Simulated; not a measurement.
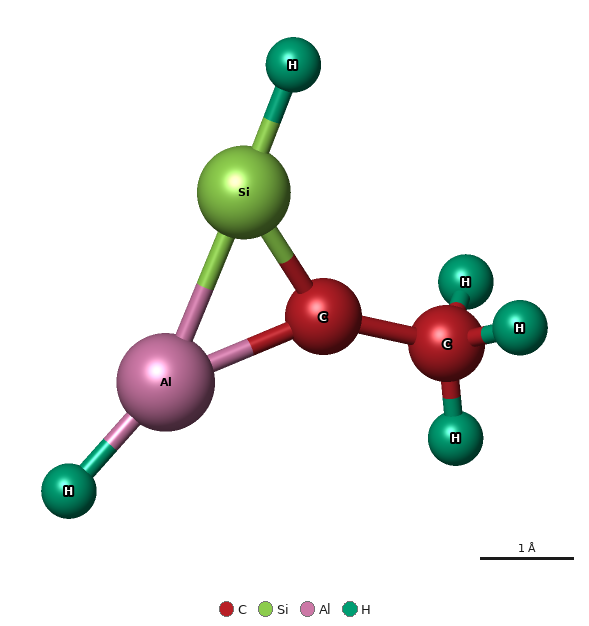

*The structure (ball-and-stick view, seen at a tilt). Sticks mark near contacts.*

Bond lengths as drawn: Al–C 1.90 Å, Al–H 1.58 Å, Al–Si 2.25 Å, C–C 1.49 Å, C–H 1.09 to 1.10 Å, C–Si 1.77 Å and H–Si 1.50 Å.

**Single-point calculation of C$_{2}$H$_{5}$AlSi**

System: C$_{2}$H$_{5}$AlSi.
Method: RKS PBE-D4/def2-TZVPP.

The geometry comes from this level: PBE0-D4/def2-TZVP.

Input:
```yaml
crystal:
  periodic: [false, false, false]
  atoms:
    - {symbol: C, position_ang: [0.273477, 0.963636, -0.990521]}
    - {symbol: C, position_ang: [0.008194, -0.091562, 0.027291]}
    - {symbol: Si, position_ang: [-0.758112, -0.260064, 1.609360]}
    - {symbol: Al, position_ang: [0.228950, -1.927746, 0.459721]}
    - {symbol: H, position_ang: [0.811737, 0.594059, -1.866625]}
    - {symbol: H, position_ang: [-0.662531, 1.411258, -1.341440]}
    - {symbol: H, position_ang: [0.861912, 1.781353, -0.560783]}
    - {symbol: H, position_ang: [0.745979, -3.383973, 0.132176]}
    - {symbol: H, position_ang: [-1.424344, 0.832229, 2.401714]}
basis:
  gaussian: {orbitals: def2-TZVPP}
hamiltonian: {xc: pbe, dispersion: d4}
```

Launch command:
```bash
dft run in.yaml --threads 2 --pin off --events-out ev --progress --plain --max-ram 4352MiB
```

What the program printed:
```
Functional definition: PBE
  name "PBE"
  cite "Perdew, Burke & Ernzerhof, Phys. Rev. Lett. 77, 3865 (1996) doi:10.1103/PhysRevLett.77.3865"
  parent pbe
  parameter kappa = 0.804
  parameter beta = 0.06672455060314922
  exchange = pbe_x(kappa = kappa, mu = beta*pi^2/3)
  correlation = pbe_c(beta = beta)
1212 factors; their error is unknown
mean field evaluation 1: about -16595.9391 eV, gradient 9.3e1 eV
mean field evaluation 2: about -16403.2259 eV, gradient 2.0e2 eV
mean field evaluation 4: about -16616.9673 eV, gradient 1.9e1 eV
mean field evaluation 8: about -16618.2915 eV, gradient 3.4e-1 eV
mean field evaluation 16: about -16618.2615 eV, gradient 1.9e-4 eV
mean field -16618.26146440 eV, -610.7098445545 hartree, gradient 6.4e-5 eV, S^2 0.000000; 0 other end points of the search recorded, 0 dependent functions left out
reference -16618.26151152 eV, -610.7098462861 hartree; 22, 22 occupied and 194, 194 virtual orbitals, 1212 factors
Total energy: -16618.46677428 eV, -610.7173895533 hartree
```

Results in brief:

```tsv
quantity	value
outcome	converged
total energy	−16618.4668 eV
mean-field energy	−16618.2615 eV
dispersion energy	−0.2053 eV
SCF solution under orbital rotations	stable
hardware	2 threads of Arm Neoverse V1, 23 GiB of memory available, shared host
wall time	2.8 s (CPU time 5.3 s)
peak memory	0.25 GiB
```
